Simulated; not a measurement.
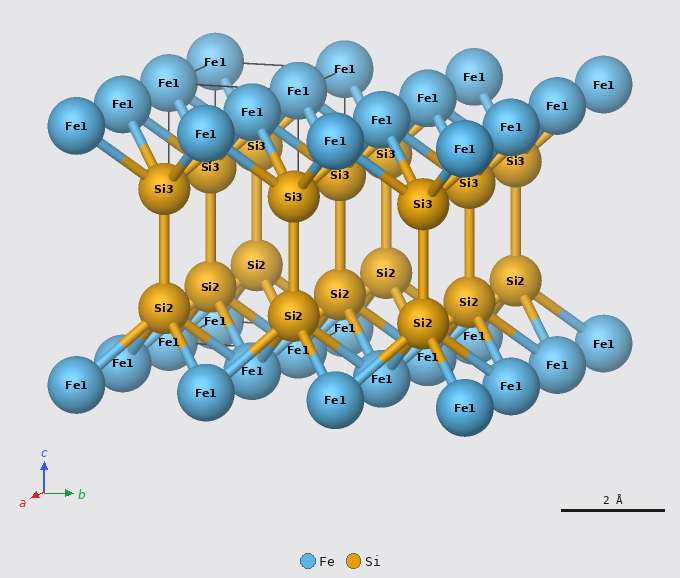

Fig. 1: The starting structure (ball-and-stick view of the cell of the calculation, repeated 3 × 3 × 1, seen slightly off an axis; atoms are numbered from 1 in the order of the input). Near neighbours in the crystal (not all of them lie inside the picture): Fe has 8 Si at 2.35 Å; Si has 4 Fe at 2.35 Å and 1 Si at 2.36 Å.

**Geometry relaxation of FeSi2 (part 1 of 2)**

- system: FeSi2 (P4/mmm, 3 atoms in the cell)
- method: DFT PBE, scalar-relativistic, plane waves, PAW, spin-polarised

The structure derives from an entry of the Crystallography Open Database. Figures and captions count atoms from 1; the log counts them from 0 in places.

What the program printed:
```
Warning: checkpoint.read: spin seed differs: saved ecc1adc2e8b1…, current b1478ed05560…; the loaded state replaces the seed-built initial guess (but the starting_ns of a DFT+U solve that opens without the state's occupation matrices), so the run may converge into the producing seed's basin, or, where the symmetry group that follows from this deck's starting moments and starting_ns does not hold the saved magnetisation, lose that magnetisation at its first build. Where atoms have moved since the state was saved, this difference can also decide whether moments are moved with them. A self-consistent run of this deck without the state starts from its starting moments and, under a DFT+U term, its starting_ns
Engine: dft, x86_64-unknown-linux-gnu
Pseudopotentials: kind: paw
Pseudopotential: Fe, paw, valence charge 16, recommended cutoff 420 eV (normal), Fe.paw
Pseudopotential: Si, paw, valence charge 4, recommended cutoff 420 eV (normal), Si.paw
Functional definition: PBE
  parameter kappa = 0.804
  parameter beta = 0.06672455060314922
  exchange = pbe_x(kappa = kappa, mu = beta*pi^2/3)
  correlation = pbe_c(beta = beta)
Crystal: 3 atoms, lattice volume = 36.941 Å³
Basis set: ecut = 420 eV, 741 PW (Γ), exchange–correlation on 36×36×72 points (8 copies of the dense FFT grid, shifted against one another)
Bands: 17, of which v1, the nominal top of the filled ones, is band 12 counted from 1 (11 counted from 0)
Symmetry: 16 space group operations
Space group: P4/mmm (ITA 123), of the structure as read, at distance tolerance 3.3e-5 Å
Magnetic group: BNS 123.339 (UNI 999), of the structure as read, at distance tolerance 3.3e-5 Å
k-points: 140 of 1152
Non-local potential: Fe, projectors of the file, l = 0: 3, l = 1: 2, l = 2: 3, l = 3: 1
Non-local potential: Si, projectors of the file, l = 0: 2, l = 1: 2, l = 2: 2
PAW form: soft (Blöchl's): semilocal exchange-correlation on the pseudo side does not see the compensation charge
PAW one-centre angular grid: Fe, 590 points (default); XC on 64 Gauss nodes
PAW one-centre angular grid: Si, 110 points (default); XC on 64 Gauss nodes
Initial density: read from a saved state, or passed on in memory by an earlier SCF of this step, an earlier step, the calling program or the single point that the run made first
Stability of the state it starts from, as read at its close in the collinear treatment: not read negative (Ritz values of 1 − χ₀K, real part plus size of imaginary part, from 0.44 to 0.57, by its mixing steps under the symmetry group of the SCF that read it); its run was given moments
Starting moments: Σ|m| = 0.08 μB on 1 of 3 sites; this step starts from the density that it was given
Initial wavefunctions: pseudopotential atomic-orbital guess
Functional: x = pbe(κ = 0.804, μ = 0.2195149727645171), c = pbe(β = 0.06672455060314922)
iter 1 solved again at ethr=7.45e-7 eV; its pass at ethr=3.10e-3 eV (dr2=1.79e-4 eV) is discarded
SCF iter   1: F=—  HF=-5753.236320 eV  |F-HF|=—  |Δ(HF+E_count)|=         —  Δρ=7.65e-7 (↑7.65e-7 ↓6.65e-7)  dr2=7.97e-10  dr2_m=1.84e-12  M=0.062 μB ∫|m|=0.086 μB  β_m=0.30  ethr=7.45e-7  ⟨swp⟩=2.8  Hψ=36327  notcnv=0
eigensolver tolerance schedule: the retry pair's looser diagonalisation over-reported the residual by 224485.31 of it (diagonalisation noise at an unbounded share of the residual, at the tolerance the schedule requests for it); recorded, not acted on — ethr = c·dr2/N_el stays at c = 1.0e-1
preconditioner: auto → none  [metal: Δε(μ)=0.030 eV  Ē_g=8.262 eV  σ=0.050 eV  W_gap=0.32  n_scr=8 (ndim 8)  ℏωp=24.4 eV  f_vac=0.000  D(μ)=1.03/eV (n_scr^D=2)]
SCF iter   2: F=—  HF=-5753.236321 eV  |F-HF|=—  |Δ(HF+E_count)|=   1.04e-6  Δρ=1.54e-6 (↑1.54e-6 ↓1.47e-6)  dr2=3.62e-9  dr2_m=2.65e-12  M=0.062 μB ∫|m|=0.086 μB  β_m=0.30  ethr=3.32e-12  ⟨swp⟩=6.2  Hψ=21359  notcnv=0
SCF iter   3: F=-5753.236321 eV  HF=-5753.236321 eV  |F-HF|=1.46e-11  |Δ(HF+E_count)|=  3.57e-10  Δρ=1.33e-7 (↑1.23e-7 ↓1.33e-7)  dr2=2.00e-11  dr2_m=1.04e-12  M=0.062 μB ∫|m|=0.086 μB  ethr=3.32e-12  ⟨swp⟩=1.0  Hψ=11934  notcnv=0
SCF 1 converged in 3 iterations: F = -5753.236321 eV  dr2 = 2.00e-11
  greatest PAW one-centre occupation: 1.000 electrons in one spin orbital (limit 2), on the Fe atom at site 0 (counted from 0), in its partial waves of l = 0
relax step   1: F+E_penalty+E_count = -5753.23632114 eV  Δ(F+E_penalty+E_count) = +0.000e0 eV  max|allowed force component| = 4.654e-1 eV/Å  Δτ_max = 0.0000 Å  P = +3.595 GPa  Ω = 36.941 Å³  fix = [volume]  reactions: volume +3.595 GPa  (3 SCF iters, dr2 threshold 1.00e-7 eV, accepted)
Initial density: handed on by an earlier stage of this run
Initial wavefunctions: those handed on with the density
iter 1 solved again at ethr=5.48e-6 eV; its pass at ethr=3.10e-3 eV (dr2=1.32e-3 eV) is discarded
SCF iter   1: F=—  HF=-5753.243100 eV  |F-HF|=—  |Δ(HF+E_count)|=         —  Δρ=7.94e-4 (↑7.94e-4 ↓7.48e-4)  dr2=1.38e-3  dr2_m=5.86e-6  M=0.062 μB ∫|m|=0.085 μB  β_m=0.30  ethr=5.48e-6  ⟨swp⟩=2.1  Hψ=25227  notcnv=0
preconditioner: auto → none  [metal: Δε(μ)=0.009 eV  Ē_g=8.234 eV  σ=0.050 eV  W_gap=0.10  n_scr=8 (ndim 8)  ℏωp=24.4 eV  f_vac=0.000  D(μ)=1.07/eV (n_scr^D=2)]
SCF iter   2: F=—  HF=-5753.243271 eV  |F-HF|=—  |Δ(HF+E_count)|=   1.72e-4  Δρ=1.61e-3 (↑1.61e-3 ↓1.60e-3)  dr2=3.78e-3  dr2_m=6.76e-7  M=0.063 μB ∫|m|=0.086 μB  β_m=0.17  ethr=5.48e-6  ⟨swp⟩=2.0  Hψ=6886  notcnv=0  recentre
SCF iter   3: F=—  HF=-5753.242933 eV  |F-HF|=—  |Δ(HF+E_count)|=   3.38e-4  Δρ=4.16e-4 (↑4.10e-4 ↓4.16e-4)  dr2=2.54e-4  dr2_m=3.51e-6  M=0.062 μB ∫|m|=0.085 μB  β_m=0.26  ethr=5.48e-6  ⟨swp⟩=2.1  Hψ=6218  notcnv=0
SCF iter   4: F=—  HF=-5753.242889 eV  |F-HF|=—  |Δ(HF+E_count)|=   4.39e-5  Δρ=1.49e-4 (↑1.49e-4 ↓1.45e-4)  dr2=1.03e-5  dr2_m=1.86e-6  M=0.062 μB ∫|m|=0.085 μB  β_m=0.42  ethr=1.06e-6  ⟨swp⟩=1.7  Hψ=5286  notcnv=0
SCF iter   5: F=—  HF=-5753.242890 eV  |F-HF|=—  |Δ(HF+E_count)|=   6.44e-7  Δρ=9.08e-5 (↑9.08e-5 ↓3.12e-5)  dr2=1.05e-6  dr2_m=1.16e-6  M=0.061 μB ∫|m|=0.084 μB  β_m=0.71  ethr=4.29e-8  ⟨swp⟩=2.4  Hψ=6751  notcnv=0
SCF iter   6: F=—  HF=-5753.242891 eV  |F-HF|=—  |Δ(HF+E_count)|=   5.03e-7  Δρ=5.96e-5 (↑5.96e-5 ↓3.47e-5)  dr2=2.43e-7  dr2_m=7.33e-7  M=0.061 μB ∫|m|=0.083 μB  β_m=0.86  ethr=1.25e-9  ⟨swp⟩=5.1  Hψ=20458  notcnv=0
SCF iter   7: F=—  HF=-5753.242891 eV  |F-HF|=—  |Δ(HF+E_count)|=   7.92e-7  Δρ=4.05e-5 (↑1.35e-5 ↓4.05e-5)  dr2=3.93e-7  dr2_m=1.79e-7  M=0.060 μB ∫|m|=0.082 μB  β_m=0.92  ethr=1.01e-9  ⟨swp⟩=5.2  Hψ=20748  notcnv=0
SCF iter   8: F=—  HF=-5753.242892 eV  |F-HF|=—  |Δ(HF+E_count)|=   1.49e-7  Δρ=1.81e-5 (↑1.81e-5 ↓1.81e-5)  dr2=3.75e-7  dr2_m=2.31e-8  M=0.059 μB ∫|m|=0.080 μB  β_m=0.91  ethr=1.01e-9  ⟨swp⟩=2.0  Hψ=7985  notcnv=0
iter 9 did not close the SCF: its close was put off for a magnetic moment that had not settled (scf_convergence_deferred on its scf_iter line)
SCF iter   9: F=-5753.242891 eV  HF=-5753.242892 eV  |F-HF|=7.81e-9  |Δ(HF+E_count)|=   3.71e-8  Δρ=4.61e-6 (↑2.24e-6 ↓4.61e-6)  dr2=1.00e-8  dr2_m=1.81e-9  M=0.059 μB ∫|m|=0.080 μB  β_m=0.92  ethr=1.01e-9  ⟨swp⟩=2.3  Hψ=14928  notcnv=0
iter 10 did not close the SCF: its close was put off for a magnetic moment that had not settled (scf_convergence_deferred on its scf_iter line)
SCF iter  10: F=-5753.242892 eV  HF=-5753.242892 eV  |F-HF|=2.66e-10  |Δ(HF+E_count)|=  6.25e-10  Δρ=1.37e-6 (↑1.37e-6 ↓4.77e-7)  dr2=4.87e-10  dr2_m=2.41e-10  M=0.059 μB ∫|m|=0.080 μB  β_m=0.96  ethr=4.18e-11  ⟨swp⟩=1.4  Hψ=12382  notcnv=0
SCF iter  11: F=-5753.242892 eV  HF=-5753.242892 eV  |F-HF|=6.55e-11  |Δ(HF+E_count)|=  2.29e-10  Δρ=2.64e-7 (↑2.64e-7 ↓2.34e-7)  dr2=6.95e-11  dr2_m=1.76e-12  M=0.059 μB ∫|m|=0.080 μB  ethr=2.03e-12  ⟨swp⟩=1.0  Hψ=13491  notcnv=0
SCF 2 converged in 11 iterations: F = -5753.242892 eV  dr2 = 6.95e-11
relax step   2: F+E_penalty+E_count = -5753.24289151 eV  Δ(F+E_penalty+E_count) = -6.570e-3 eV  max|allowed force component| = 1.258e-1 eV/Å  Δτ_max = 0.0105 Å  P = +3.204 GPa  Ω = 36.941 Å³  fix = [volume]  reactions: volume +3.204 GPa  (11 SCF iters, dr2 threshold 3.00e-7 eV, accepted)
iter 1 solved again at ethr=8.48e-7 eV; its pass at ethr=3.10e-3 eV (dr2=2.03e-4 eV) is discarded
SCF iter   1: F=—  HF=-5753.243436 eV  |F-HF|=—  |Δ(HF+E_count)|=         —  Δρ=3.03e-4 (↑3.03e-4 ↓2.81e-4)  dr2=2.12e-4  dr2_m=6.27e-7  M=0.059 μB ∫|m|=0.080 μB  β_m=0.30  ethr=8.48e-7  ⟨swp⟩=2.4  Hψ=25116  notcnv=0
preconditioner: auto → none  [metal: Δε(μ)=0.030 eV  Ē_g=8.227 eV  σ=0.050 eV  W_gap=0.30  n_scr=8 (ndim 8)  ℏωp=24.4 eV  f_vac=0.000  D(μ)=1.12/eV (n_scr^D=6)]
SCF iter   2: F=—  HF=-5753.243463 eV  |F-HF|=—  |Δ(HF+E_count)|=   2.65e-5  Δρ=6.33e-4 (↑6.33e-4 ↓6.24e-4)  dr2=5.87e-4  dr2_m=5.30e-8  M=0.059 μB ∫|m|=0.080 μB  β_m=0.17  ethr=8.48e-7  ⟨swp⟩=2.0  Hψ=6302  notcnv=0  recentre
SCF iter   3: F=—  HF=-5753.243411 eV  |F-HF|=—  |Δ(HF+E_count)|=   5.21e-5  Δρ=1.54e-4 (↑1.54e-4 ↓1.51e-4)  dr2=3.76e-5  dr2_m=3.58e-7  M=0.059 μB ∫|m|=0.080 μB  β_m=0.26  ethr=8.48e-7  ⟨swp⟩=2.1  Hψ=5977  notcnv=0
SCF iter   4: F=—  HF=-5753.243404 eV  |F-HF|=—  |Δ(HF+E_count)|=   6.71e-6  Δρ=5.45e-5 (↑5.45e-5 ↓5.39e-5)  dr2=1.60e-6  dr2_m=1.86e-7  M=0.059 μB ∫|m|=0.080 μB  β_m=0.42  ethr=1.57e-7  ⟨swp⟩=1.8  Hψ=5299  notcnv=0
iter 5 did not close the SCF: its close was put off for a magnetic moment that had not settled (scf_convergence_deferred on its scf_iter line)
SCF iter   5: F=-5753.243404 eV  HF=-5753.243404 eV  |F-HF|=8.30e-8  |Δ(HF+E_count)|=   2.47e-8  Δρ=3.14e-5 (↑3.14e-5 ↓9.93e-6)  dr2=1.63e-7  dr2_m=1.26e-7  M=0.058 μB ∫|m|=0.080 μB  β_m=0.71  ethr=1.25e-9  ⟨swp⟩=3.1  Hψ=18584  notcnv=0
iter 6 did not close the SCF: its close was put off for a magnetic moment that had not settled (scf_convergence_deferred on its scf_iter line)
SCF iter   6: F=-5753.243404 eV  HF=-5753.243404 eV  |F-HF|=7.88e-9  |Δ(HF+E_count)|=   4.22e-8  Δρ=2.11e-5 (↑2.11e-5 ↓1.17e-5)  dr2=3.61e-8  dr2_m=8.75e-8  M=0.058 μB ∫|m|=0.080 μB  β_m=0.86  ethr=6.79e-10  ⟨swp⟩=2.2  Hψ=15225  notcnv=0
iter 7 did not close the SCF: its close was put off for a magnetic moment that had not settled (scf_convergence_deferred on its scf_iter line)
SCF iter   7: F=-5753.243404 eV  HF=-5753.243404 eV  |F-HF|=5.92e-9  |Δ(HF+E_count)|=   7.87e-8  Δρ=1.29e-5 (↑8.69e-6 ↓1.29e-5)  dr2=1.76e-8  dr2_m=3.40e-8  M=0.058 μB ∫|m|=0.079 μB  β_m=0.93  ethr=1.51e-10  ⟨swp⟩=2.0  Hψ=15669  notcnv=0
iter 8 did not close the SCF: its close was put off for a magnetic moment that had not settled (scf_convergence_deferred on its scf_iter line)
SCF iter   8: F=-5753.243404 eV  HF=-5753.243404 eV  |F-HF|=6.62e-8  |Δ(HF+E_count)|=   4.52e-8  Δρ=7.94e-6 (↑7.79e-6 ↓7.94e-6)  dr2=7.07e-8  dr2_m=3.34e-9  M=0.058 μB ∫|m|=0.078 μB  β_m=0.90  ethr=7.34e-11  ⟨swp⟩=1.9  Hψ=15056  notcnv=0
iter 9 did not close the SCF: its close was put off for a magnetic moment that had not settled (scf_convergence_deferred on its scf_iter line)
SCF iter   9: F=-5753.243404 eV  HF=-5753.243404 eV  |F-HF|=2.36e-11  |Δ(HF+E_count)|=   7.64e-9  Δρ=1.76e-6 (↑5.29e-7 ↓1.76e-6)  dr2=2.83e-10  dr2_m=3.79e-10  M=0.058 μB ∫|m|=0.078 μB  β_m=0.94  ethr=7.34e-11  ⟨swp⟩=1.7  Hψ=14260  notcnv=0
SCF iter  10: F=-5753.243404 eV  HF=-5753.243404 eV  |F-HF|=3.27e-11  |Δ(HF+E_count)|=  3.27e-10  Δρ=5.82e-7 (↑5.82e-7 ↓1.62e-7)  dr2=6.46e-11  dr2_m=3.90e-11  M=0.058 μB ∫|m|=0.078 μB  ethr=1.18e-12  ⟨swp⟩=1.0  Hψ=13553  notcnv=0
SCF 3 converged in 10 iterations: F = -5753.243404 eV  dr2 = 6.46e-11
```

A run of the PBE fixed-volume relaxation behind this (3 atoms in its input) needed 10 s of wall time on 4 threads of AMD EPYC 7R43 (Zen 3), with a peak memory of 0.52 GiB. Command: `dft run input.yaml --threads 4 --pin off --max-ram 9216MiB --backend cpu --events-out ev --progress --plain --runs-dir out`. The host was shared with other jobs. The program was a development build.
